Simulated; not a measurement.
Ti24Cl: geometry relaxation (part 1 of 4)

Ti24Cl (slab, 25 atoms in the cell), computed with DFT LDA, scalar-relativistic, plane waves, PAW, spin-polarised.

The structure derives from an entry of the Crystallography Open Database. The input holds or restrains some coordinates. Forces given for the steps count only the free coordinates. It belongs to a series of runs on one base structure; here: Cl at a top Ti site, atoms relaxed.

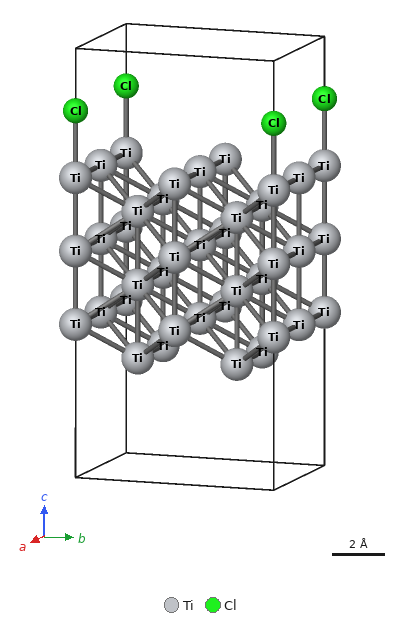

Fig. 1: The structure as given in the input (ball-and-stick view of the cell of the calculation, with the vacuum cut short, seen slightly off an axis). An atom can appear more than once, as a periodic image.

Results in brief:

```json
{"quantity": "outcome", "value": "converged under the restraints of the input"}
{"quantity": "electrons treated", "value": "295"}
{"quantity": "free energy", "value": "−59839.9897 eV"}
{"quantity": "work function, top face", "value": "4.53 eV"}
{"quantity": "work function, bottom face", "value": "3.48 eV"}
{"quantity": "Fermi energy", "value": "1.867 eV"}
{"quantity": "gap on the k-point mesh", "value": "none (metallic)"}
{"quantity": "net moment of the cell", "value": "0.00 μB"}
{"quantity": "integrated absolute moment", "value": "0.00 μB"}
{"quantity": "final volume", "value": "1249.35 Å³"}
{"quantity": "work function (upper face)", "value": "4.53 eV"}
{"quantity": "largest force (length of the vector) at the end, held atoms and coordinates included", "value": "0.946 eV/Å"}
{"quantity": "hardware", "value": "4 threads of Intel Xeon (Granite Rapids), 32 GiB of memory available, shared host"}
{"quantity": "wall time", "value": "8.9 min (CPU time 33 min)"}
{"quantity": "peak memory", "value": "4.8 GiB"}
```

Warnings of the run: some starting moments were not kept.

The input:
```yaml
crystal:
  lattice:
    - [5.74170706, 0.0, 0.0]
    - [0.0, 8.12, 0.0]
    - [0.0, 0.0, 26.7971337544]
  atoms:
    - { symbol: Ti, position: [0.25, 0.25, 0.3171981033] }
    - { symbol: Ti, position: [0.25, 0.75, 0.3171981033] }
    - { symbol: Ti, position: [0.75, 0.25, 0.3171981033] }
    - { symbol: Ti, position: [0.75, 0.75, 0.3171981033] }
    - { symbol: Ti, position: [0.0, 0.0, 0.37076453] }
    - { symbol: Ti, position: [0.0, 0.5, 0.37076453] }
    - { symbol: Ti, position: [0.5, 0.0, 0.37076453] }
    - { symbol: Ti, position: [0.5, 0.5, 0.37076453] }
    - { symbol: Ti, position: [0.25, 0.25, 0.4243309566] }
    - { symbol: Ti, position: [0.25, 0.75, 0.4243309566] }
    - { symbol: Ti, position: [0.75, 0.25, 0.4243309566] }
    - { symbol: Ti, position: [0.75, 0.75, 0.4243309566] }
    - { symbol: Ti, position: [0.0, 0.0, 0.4778973927] }
    - { symbol: Ti, position: [0.0, 0.5, 0.4778973927] }
    - { symbol: Ti, position: [0.5, 0.0, 0.4778973927] }
    - { symbol: Ti, position: [0.5, 0.5, 0.4778973927] }
    - { symbol: Ti, position: [0.25, 0.25, 0.5314638194] }
    - { symbol: Ti, position: [0.25, 0.75, 0.5314638194] }
    - { symbol: Ti, position: [0.75, 0.25, 0.5314638194] }
    - { symbol: Ti, position: [0.75, 0.75, 0.5314638194] }
    - { symbol: Ti, position: [0.0, 0.0, 0.5850302461] }
    - { symbol: Ti, position: [0.0, 0.5, 0.5850302461] }
    - { symbol: Ti, position: [0.5, 0.0, 0.5850302461] }
    - { symbol: Ti, position: [0.5, 0.5, 0.5850302461] }
    - { symbol: Cl, position: [0.0, 0.0, 0.6828018967], spin: 1.0 }
basis:
  ecutwfc: 420.0
  fft_grid_basis: typed
kpoints:
  mp_grid: { grid: [5, 3, 1] }
hamiltonian:
  xc: lda
  pseudopotentials: { kind: paw }
scf:
  occupations: { method: gaussian, width: 0.1 }
output:
  forces: true
  eigenvalues: true
  populations: true
efield:
  axis: 3
  dipole_correction: true
  ramp_width: 0.04
magnetization:
  spin_polarized: true
relax:
  adjacent_minimum: "off"
  f_tol: 0.04
  max_steps: 40
  constraints: [{ sites: [0, 1, 2, 3, 4, 5, 6, 7, 8, 9, 10, 11] }]
```

Launched with:
```bash
dft run input.yaml --threads 4 --pin off --max-ram 8847MiB --backend cpu --events-out ev --progress --plain --runs-dir out
```

Log:
```
Engine: dft, x86_64-unknown-linux-gnu
Pseudopotentials: kind: paw
Pseudopotential: Ti, paw, valence charge 12, recommended cutoff 420 eV (normal), Ti.paw
Pseudopotential: Cl, paw, valence charge 7, recommended cutoff 420 eV (normal), Cl.paw
Functional definition: SPW92
  exchange = slater_x
  correlation = pw_c
Crystal: 25 atoms, lattice volume = 1249.354 Å³
Basis set: ecut = 420 eV, 24461 PW (Γ)
Bands: 178, of which v1, the nominal top of the filled ones, is band 148 counted from 1 (147 counted from 0)
Symmetry: 4 space group operations
k-points: 6 of 15
Non-local potential: Ti, projectors of the file, l = 0: 3, l = 1: 2, l = 2: 3, l = 3: 1
Non-local potential: Cl, projectors of the file, l = 0: 2, l = 1: 2, l = 2: 2
PAW form: soft (Blöchl's): semilocal exchange-correlation on the pseudo side does not see the compensation charge
PAW frozen core: Ti, regenerated for the run's functional, and the local potential with it (the file was generated under x = pbe(κ = 0.804, μ = 0.2195149727645171), c = pbe(β = 0.06672455060314922))
PAW frozen core: Cl, regenerated for the run's functional, and the local potential with it (the file was generated under x = pbe(κ = 0.804, μ = 0.2195149727645171), c = pbe(β = 0.06672455060314922))
PAW one-centre angular grid: Ti, 590 points (default); XC on 64 Gauss nodes
PAW one-centre angular grid: Cl, 110 points (default); XC on 64 Gauss nodes
Initial density: superposition of atomic densities (neutral atoms: chi_scale 0, normalization atom)
Starting moments: Σ|m| = 1 μB on 1 of 25 sites
Initial wavefunctions: pseudopotential atomic-orbital guess
Functional: x = slater, c = lda
SCF iter   1: F=—  HF=-59863.490444 eV  |F-HF|=—  |Δ(HF+E_count)|=         —  Δρ=2.89e-2 (↑2.89e-2 ↓2.88e-2)  dr2=4.18e2  dr2_m=1.03e-1  M=0.208 μB ∫|m|=0.488 μB  β_m=0.38  ethr=3.10e-3  p=-0.000 e·Å  D=-1.72e-8 V/Å  ΔV_dip=0.00 eV  dr2_dipole=7.97e-1  V_vac-E_F(+/−)=8.47/8.47 eV  ⟨swp⟩=9.2  Hψ=10968  notcnv=0
Mixer restart at iter 1: flushing history
efield: sawtooth ramp at fractional position 0.9800 (placed from the atoms, in the widest stretch of the axis that holds none; the zero of the levels goes with the place), width 0.0400; the density the first Hamiltonian is built on has a dipole p = -0.000 e·Å; the dipole correction subtracts the counter field D = -1.72e-8 V/Å, which shifts the + side's vacuum level by +0.00 eV against the − side's; the planar-averaged density in the ramp window peaks in size at 1.5e-6 e/Å³
preconditioner: auto → LDOS  [metal: Δε(μ)=0.015 eV  Ē_g=2.821 eV  σ=0.100 eV  W_gap=0.08  n_scr=204 (ndim 8)  ℏωp=10.7 eV  f_vac=0.560  D(μ)=27.72/eV (n_scr^D=170)]
spin=Collinear: LDOS preconditioning applied to the charge; magnetization (m = ρ↑ − ρ↓) channel mixes plain (no charge-response kernel on spin).
SCF iter   2: F=—  HF=-59845.200199 eV  |F-HF|=—  |Δ(HF+E_count)|=    1.83e1  Δρ=1.52e-2 (↑1.52e-2 ↓1.49e-2)  dr2=1.21e2  dr2_m=7.37e-2  M=0.097 μB ∫|m|=0.324 μB  β_m=0.47  ethr=3.10e-3  p=-0.380 e·Å  D=-5.50e-2 V/Å  ΔV_dip=1.47 eV  dr2_dipole=3.14e-2  V_vac-E_F(+/−)=7.53/6.06 eV  ⟨swp⟩=5.0  Hψ=4795  notcnv=0  defer=128
density mixer auto → msr1: a metal under ldos (density of states about μ 3.05 of a free-electron gas's, 204 screened modes)
SCF iter   3: F=—  HF=-59839.596544 eV  |F-HF|=—  |Δ(HF+E_count)|=    5.60e0  Δρ=9.46e-3 (↑9.46e-3 ↓9.27e-3)  dr2=2.51e1  dr2_m=1.26e-2  M=0.008 μB ∫|m|=0.136 μB  β_m=0.50  ethr=3.10e-3  p=-0.795 e·Å  D=-1.15e-1 V/Å  ΔV_dip=3.09 eV  dr2_dipole=3.45e0  V_vac-E_F(+/−)=5.87/2.78 eV  ⟨swp⟩=8.2  Hψ=8095  notcnv=0  defer=158
SCF iter   4: F=—  HF=-59839.005866 eV  |F-HF|=—  |Δ(HF+E_count)|=   5.91e-1  Δρ=2.35e-3 (↑2.28e-3 ↓2.35e-3)  dr2=2.75e-1  dr2_m=8.78e-3  M=0.001 μB ∫|m|=0.125 μB  β_m=0.58  ethr=3.10e-3  p=-0.542 e·Å  D=-7.85e-2 V/Å  ΔV_dip=2.10 eV  dr2_dipole=1.48e-5  V_vac-E_F(+/−)=5.72/3.62 eV  ⟨swp⟩=5.8  Hψ=3741  notcnv=0  defer=144
SCF iter   5: F=—  HF=-59839.040816 eV  |F-HF|=—  |Δ(HF+E_count)|=         —  Δρ=1.35e-3 (↑1.35e-3 ↓1.17e-3)  dr2=3.81e-1  dr2_m=2.35e-3  M=-0.008 μB ∫|m|=0.062 μB  β_m=0.58  ethr=9.32e-5  p=-0.490 e·Å  D=-7.10e-2 V/Å  ΔV_dip=1.90 eV  dr2_dipole=4.93e-3  V_vac-E_F(+/−)=5.53/3.62 eV  ⟨swp⟩=4.3  Hψ=3515  notcnv=0  defer=129
SCF iter   6: F=—  HF=-59839.032448 eV  |F-HF|=—  |Δ(HF+E_count)|=   8.37e-3  Δρ=6.55e-4 (↑6.42e-4 ↓6.55e-4)  dr2=1.30e-1  dr2_m=4.32e-4  M=-0.006 μB ∫|m|=0.044 μB  β_m=0.72  ethr=9.32e-5  p=-0.488 e·Å  D=-7.07e-2 V/Å  ΔV_dip=1.90 eV  dr2_dipole=3.27e-3  V_vac-E_F(+/−)=5.45/3.55 eV  ⟨swp⟩=2.9  Hψ=2754  notcnv=0  defer=125
SCF iter   7: F=—  HF=-59839.029651 eV  |F-HF|=—  |Δ(HF+E_count)|=   2.80e-3  Δρ=2.17e-4 (↑2.17e-4 ↓1.69e-4)  dr2=3.78e-3  dr2_m=2.39e-5  M=-0.003 μB ∫|m|=0.027 μB  β_m=0.60  ethr=4.39e-5  p=-0.489 e·Å  D=-7.09e-2 V/Å  ΔV_dip=1.90 eV  dr2_dipole=3.48e-4  V_vac-E_F(+/−)=5.38/3.48 eV  ⟨swp⟩=2.2  Hψ=2826  notcnv=0  defer=124
SCF iter   8: F=—  HF=-59839.029671 eV  |F-HF|=—  |Δ(HF+E_count)|=   2.05e-5  Δρ=4.88e-5 (↑4.88e-5 ↓4.82e-5)  dr2=3.01e-4  dr2_m=7.23e-6  M=-0.002 μB ∫|m|=0.021 μB  β_m=0.74  ethr=1.28e-6  p=-0.490 e·Å  D=-7.10e-2 V/Å  ΔV_dip=1.90 eV  dr2_dipole=4.24e-6  V_vac-E_F(+/−)=5.38/3.48 eV  ⟨swp⟩=3.6  Hψ=3444  notcnv=0  defer=124
SCF iter   9: F=—  HF=-59839.029721 eV  |F-HF|=—  |Δ(HF+E_count)|=   4.96e-5  Δρ=2.75e-5 (↑2.75e-5 ↓1.68e-5)  dr2=3.20e-5  dr2_m=2.79e-6  M=-0.001 μB ∫|m|=0.013 μB  β_m=0.76  ethr=1.02e-7  p=-0.489 e·Å  D=-7.08e-2 V/Å  ΔV_dip=1.90 eV  dr2_dipole=1.81e-6  V_vac-E_F(+/−)=5.39/3.49 eV  ⟨swp⟩=3.1  Hψ=2878  notcnv=0  defer=124
SCF iter  10: F=—  HF=-59839.029726 eV  |F-HF|=—  |Δ(HF+E_count)|=   5.13e-6  Δρ=1.82e-5 (↑1.14e-5 ↓1.82e-5)  dr2=1.58e-5  dr2_m=1.21e-6  M=-0.000 μB ∫|m|=0.010 μB  β_m=0.76  ethr=1.09e-8  p=-0.488 e·Å  D=-7.07e-2 V/Å  ΔV_dip=1.90 eV  dr2_dipole=1.11e-6  V_vac-E_F(+/−)=5.39/3.49 eV  ⟨swp⟩=3.0  Hψ=3855  notcnv=0  defer=124
SCF iter  11: F=—  HF=-59839.029727 eV  |F-HF|=—  |Δ(HF+E_count)|=   9.11e-7  Δρ=9.09e-6 (↑9.09e-6 ↓7.91e-6)  dr2=4.25e-6  dr2_m=5.33e-7  M=0.000 μB ∫|m|=0.007 μB  β_m=0.83  ethr=5.36e-9  p=-0.488 e·Å  D=-7.07e-2 V/Å  ΔV_dip=1.90 eV  dr2_dipole=5.05e-8  V_vac-E_F(+/−)=5.39/3.49 eV  ⟨swp⟩=2.5  Hψ=2793  notcnv=0  defer=124
SCF iter  12: F=—  HF=-59839.029728 eV  |F-HF|=—  |Δ(HF+E_count)|=   7.17e-7  Δρ=5.43e-6 (↑5.43e-6 ↓5.34e-6)  dr2=1.40e-6  dr2_m=1.63e-7  M=0.000 μB ∫|m|=0.005 μB  β_m=0.76  ethr=1.44e-9  p=-0.488 e·Å  D=-7.07e-2 V/Å  ΔV_dip=1.90 eV  dr2_dipole=6.37e-8  V_vac-E_F(+/−)=5.39/3.49 eV  ⟨swp⟩=23.2  Hψ=11088  notcnv=0
iter 13 did not close the SCF: its close was put off for the exchange–correlation potential of the local minority spin (scf_convergence_deferred on its scf_iter line)
SCF iter  13: F=-59839.029728 eV  HF=-59839.029728 eV  |F-HF|=7.09e-8  |Δ(HF+E_count)|=   8.87e-8  Δρ=2.21e-6 (↑1.71e-6 ↓2.21e-6)  dr2=1.54e-7  dr2_m=2.55e-8  M=0.000 μB ∫|m|=0.003 μB  β_m=0.79  ethr=4.75e-10  p=-0.488 e·Å  D=-7.07e-2 V/Å  ΔV_dip=1.89 eV  dr2_dipole=6.29e-9  V_vac-E_F(+/−)=5.39/3.49 eV  ⟨swp⟩=2.7  Hψ=4084  notcnv=0
SCF iter  14: F=-59839.029728 eV  HF=-59839.029728 eV  |F-HF|=1.51e-9  |Δ(HF+E_count)|=   8.38e-8  Δρ=1.32e-6 (↑1.32e-6 ↓1.01e-6)  dr2=2.25e-8  dr2_m=1.18e-8  M=0.000 μB ∫|m|=0.002 μB  ethr=5.21e-11  p=-0.488 e·Å  D=-7.07e-2 V/Å  ΔV_dip=1.90 eV  dr2_dipole=2.46e-10  V_vac-E_F(+/−)=5.39/3.49 eV  ⟨swp⟩=1.0  Hψ=5563  notcnv=0
WARN: the starting moments were not kept: the SCF closed with an absolute magnetisation of 1.8e-3 μB, where they sum to 1 μB in size (1 site). That is at most 0.1 of that sum. Measured as dr2_m measures the in/out step, that magnetisation stands 2.2e-7 eV from none, at or under the dr2_threshold of 4.0e-5 eV: it is no larger than a step whose dr2_m would equal this threshold. The system may hold no moment; this SCF shows only that its start led to no more than that. To try another start: raise the starting moments (crystal.atoms[].spin, magnetization.per_species, magnetization.initial_magnetization, or on a non-collinear deck that types none of these the spinor_matrix: blocks that start its atoms; where the total moment is fixed, keep their sum and leave initial_magnetization as it is; typed ones take the place of any that the run laid by itself, positive ones on a crystal's lanthanoids without a Hubbard term where scf.initial_density.shell_occupations: [] is typed) or, if the notice of its spin-set hold's release reads "site moments contracting" or "site moments show no strong build", lengthen the hold (scf.mixing.spin_hold: { on: { confirm: 4 } }). Each may lead to a state that holds a moment. A second SCF, from the converged charge density, with the starting moments and any scf.initial_density.shell_occupations laid on it anew, would have followed, and was not run: the deck does not ask for one (magnetization.retry_lost_moments is false, the default). To let it run, set magnetization.retry_lost_moments: true and run the deck again, where that key's refused combinations let it; where memory then withholds it, that run's warning says so.
SCF 1 converged in 14 iterations: F = -59839.029728 eV  dr2 = 2.25e-8
  greatest PAW one-centre occupation: 0.999 electrons in one spin orbital (limit 2), on the Ti atom at site 15 (counted from 0), in its partial waves of l = 0
relax step   1: F+E_penalty+E_count = -59839.02972781 eV  Δ(F+E_penalty+E_count) = +0.000e0 eV  max|allowed force component| = 2.253e0 eV/Å  Δτ_max = 0.0000 Å  (14 SCF iters, dr2 threshold 4.00e-5 eV, accepted)
Initial density: handed on by an earlier stage of this run
Starting moments: Σ|m| = 1 μB on 1 of 25 sites; this step starts from the density that it was given
Initial wavefunctions: those handed on with the density
iter 1 solved again at ethr=7.28e-4 eV; its pass at ethr=3.10e-3 eV (dr2=2.15e0 eV) is discarded
SCF iter   1: F=—  HF=-59839.778355 eV  |F-HF|=—  |Δ(HF+E_count)|=         —  Δρ=3.43e-3 (↑3.26e-3 ↓3.43e-3)  dr2=2.51e0  dr2_m=2.03e-2  M=0.001 μB ∫|m|=0.050 μB  β_m=0.30  ethr=7.28e-4  p=-0.488 e·Å  D=-7.07e-2 V/Å  ΔV_dip=1.90 eV  dr2_dipole=9.01e-2  V_vac-E_F(+/−)=5.41/3.51 eV  ⟨swp⟩=1.2  Hψ=6375  notcnv=0  defer=98
efield: sawtooth ramp at fractional position 0.9800 (handed on by an earlier solve), width 0.0400; the density the first Hamiltonian is built on has a dipole p = -0.488 e·Å; the dipole correction subtracts the counter field D = -7.07e-2 V/Å, which shifts the + side's vacuum level by +1.90 eV against the − side's; the planar-averaged density in the ramp window peaks in size at 1.4e-6 e/Å³
eigensolver tolerance schedule calibrated: the retry pair's looser diagonalisation under-reported the residual by θ = 0.14 (0.23/decade); ethr = c·dr2/N_el runs at the constant in force after the calibration composes with the one it found (an armed cap, an earlier calibration), c = 1.9e-2
preconditioner: auto → LDOS  [metal: Δε(μ)=0.047 eV  Ē_g=2.472 eV  σ=0.100 eV  W_gap=0.25  n_scr=204 (ndim 8)  ℏωp=10.7 eV  f_vac=0.583  D(μ)=28.40/eV (n_scr^D=178)]
spin=Collinear: LDOS preconditioning applied to the charge; magnetization (m = ρ↑ − ρ↓) channel mixes plain (no charge-response kernel on spin).
SCF iter   2: F=—  HF=-59839.665468 eV  |F-HF|=—  |Δ(HF+E_count)|=   1.13e-1  Δρ=1.95e-3 (↑1.95e-3 ↓1.95e-3)  dr2=7.81e-1  dr2_m=1.08e-2  M=0.001 μB ∫|m|=0.040 μB  β_m=0.42  ethr=1.63e-4  p=-0.424 e·Å  D=-6.15e-2 V/Å  ΔV_dip=1.65 eV  dr2_dipole=7.83e-2  V_vac-E_F(+/−)=5.15/3.50 eV  ⟨swp⟩=2.6  Hψ=2951  notcnv=0  defer=100
density mixer auto → msr1: a metal under ldos (density of states about μ 3.38 of a free-electron gas's, 204 screened modes)
SCF iter   3: F=—  HF=-59839.644105 eV  |F-HF|=—  |Δ(HF+E_count)|=   2.14e-2  Δρ=6.51e-4 (↑6.51e-4 ↓6.20e-4)  dr2=5.02e-2  dr2_m=1.91e-3  M=0.001 μB ∫|m|=0.021 μB  β_m=0.49  ethr=5.09e-5  p=-0.391 e·Å  D=-5.66e-2 V/Å  ΔV_dip=1.52 eV  dr2_dipole=1.07e-2  V_vac-E_F(+/−)=5.01/3.49 eV  ⟨swp⟩=2.4  Hψ=3306  notcnv=0  defer=104
SCF iter   4: F=—  HF=-59839.646974 eV  |F-HF|=—  |Δ(HF+E_count)|=   2.87e-3  Δρ=1.76e-4 (↑1.76e-4 ↓1.69e-4)  dr2=1.20e-3  dr2_m=1.15e-4  M=0.001 μB ∫|m|=0.009 μB  β_m=0.57  ethr=3.27e-6  p=-0.392 e·Å  D=-5.68e-2 V/Å  ΔV_dip=1.52 eV  dr2_dipole=9.51e-5  V_vac-E_F(+/−)=5.01/3.49 eV  ⟨swp⟩=2.8  Hψ=2965  notcnv=0  defer=104
SCF iter   5: F=—  HF=-59839.647534 eV  |F-HF|=—  |Δ(HF+E_count)|=   5.60e-4  Δρ=6.00e-5 (↑5.71e-5 ↓6.00e-5)  dr2=1.63e-4  dr2_m=7.20e-6  M=0.000 μB ∫|m|=0.005 μB  β_m=0.62  ethr=7.82e-8  p=-0.397 e·Å  D=-5.74e-2 V/Å  ΔV_dip=1.54 eV  dr2_dipole=6.54e-6  V_vac-E_F(+/−)=5.02/3.49 eV  ⟨swp⟩=3.0  Hψ=4514  notcnv=0  defer=104
iter 6 did not close the SCF: its close was put off for a magnetic moment that had not settled (scf_convergence_deferred on its scf_iter line)
SCF iter   6: F=-59839.647635 eV  HF=-59839.647633 eV  |F-HF|=2.26e-6  |Δ(HF+E_count)|=   9.92e-5  Δρ=1.94e-5 (↑1.94e-5 ↓1.87e-5)  dr2=2.23e-5  dr2_m=5.36e-7  M=0.000 μB ∫|m|=0.003 μB  β_m=0.69  ethr=6.52e-9  p=-0.398 e·Å  D=-5.77e-2 V/Å  ΔV_dip=1.55 eV  dr2_dipole=1.94e-6  V_vac-E_F(+/−)=5.03/3.49 eV  ⟨swp⟩=15.9  Hψ=10266  notcnv=0
SCF iter   7: F=-59839.647650 eV  HF=-59839.647649 eV  |F-HF|=6.27e-7  |Δ(HF+E_count)|=   1.58e-5  Δρ=7.05e-6 (↑5.76e-6 ↓7.05e-6)  dr2=2.23e-6  dr2_m=8.26e-8  M=0.000 μB ∫|m|=0.002 μB  ethr=1.45e-9  p=-0.399 e·Å  D=-5.77e-2 V/Å  ΔV_dip=1.55 eV  dr2_dipole=1.42e-7  V_vac-E_F(+/−)=5.03/3.49 eV  ⟨swp⟩=2.3  Hψ=6605  notcnv=0
the starting moments were not kept: the SCF closed with an absolute magnetisation of 1.7e-3 μB, where they sum to 1 μB in size (1 site). That is at most 0.1 of that sum. Measured as dr2_m measures the in/out step, that magnetisation stands 1.7e-7 eV from none, at or under the dr2_threshold of 1.0e-4 eV: it is no larger than a step whose dr2_m would equal this threshold.
SCF 2 converged in 7 iterations: F = -59839.647650 eV  dr2 = 2.23e-6
[... from here on the iterations of each SCF are left out, up to the last one ...]
relax step   2: F+E_penalty+E_count = -59839.64764955 eV  Δ(F+E_penalty+E_count) = -6.179e-1 eV  max|allowed force component| = 1.691e0 eV/Å  Δτ_max = 0.1956 Å  (7 SCF iters, dr2 threshold 1.00e-4 eV, accepted)
[... from here on the SCF iterations and repeated set-up lines of each step are left out, up to the last step ...]
SCF 3 converged in 7 iterations: F = -59839.847954 eV  dr2 = 9.51e-7
relax step   3: F+E_penalty+E_count = -59839.84795419 eV  Δ(F+E_penalty+E_count) = -2.003e-1 eV  max|allowed force component| = 1.022e0 eV/Å  Δτ_max = 0.1947 Å  (7 SCF iters, dr2 threshold 1.00e-4 eV, accepted)
SCF 4 converged in 7 iterations: F = -59839.971422 eV  dr2 = 2.79e-6
relax step   4: F+E_penalty+E_count = -59839.97142231 eV  Δ(F+E_penalty+E_count) = -1.235e-1 eV  max|allowed force component| = 1.875e-1 eV/Å  Δτ_max = 0.1967 Å  (7 SCF iters, dr2 threshold 1.00e-4 eV, accepted)
SCF 5 converged in 10 iterations: F = -59839.987761 eV  dr2 = 1.74e-9
relax step   5: F+E_penalty+E_count = -59839.98776139 eV  Δ(F+E_penalty+E_count) = -1.634e-2 eV  max|allowed force component| = 6.231e-2 eV/Å  Δτ_max = 0.0754 Å  (10 SCF iters, dr2 threshold 2.20e-6 eV, accepted)
```
